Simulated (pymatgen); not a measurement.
# Which form of EuBr₂?

EuBr₂ is shown here in two structures: tetragonal P4₂/mnm with a = 7.080 Å and c = 4.587 Å, and tetragonal P4/n with a = 11.547 Å and c = 7.122 Å; both cells were computed by DFT. Both patterns are computed, not measured: kinematic X-ray intensities for Cu Kα radiation (1.5418 Å) from 0° to 35°, with the atoms at rest and neutral spherical atoms. Lines under 2 % of the strongest are left out.

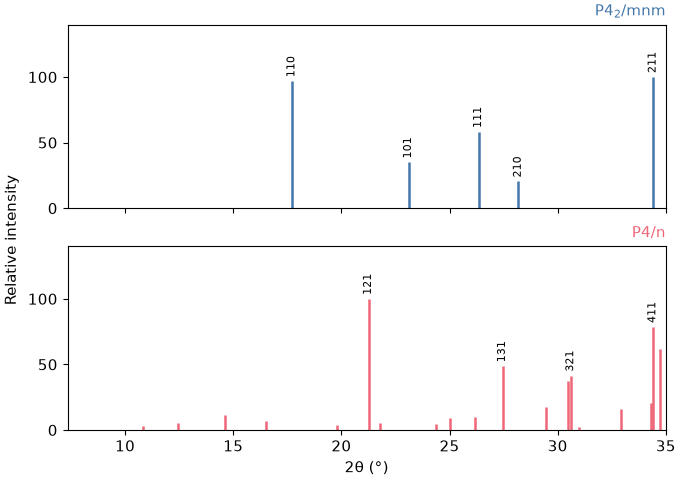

A line at 17.72° (97 %) points to P4₂/mnm: P4/n has none within 0.6° of it. A line at 21.25° (100 %) points to P4/n: P4₂/mnm has none within 0.6° of it. The P4₂/mnm form takes 38.3 Å³ an atom, the P4/n form 31.7 Å³. The simulation doesn't tell which of the two is stable.

What the underlying runs cost (pymatgen, X-ray powder pattern, EuBr2): 2 runs, 1.4 s each, on 1 thread of Arm Neoverse V1, shared host.
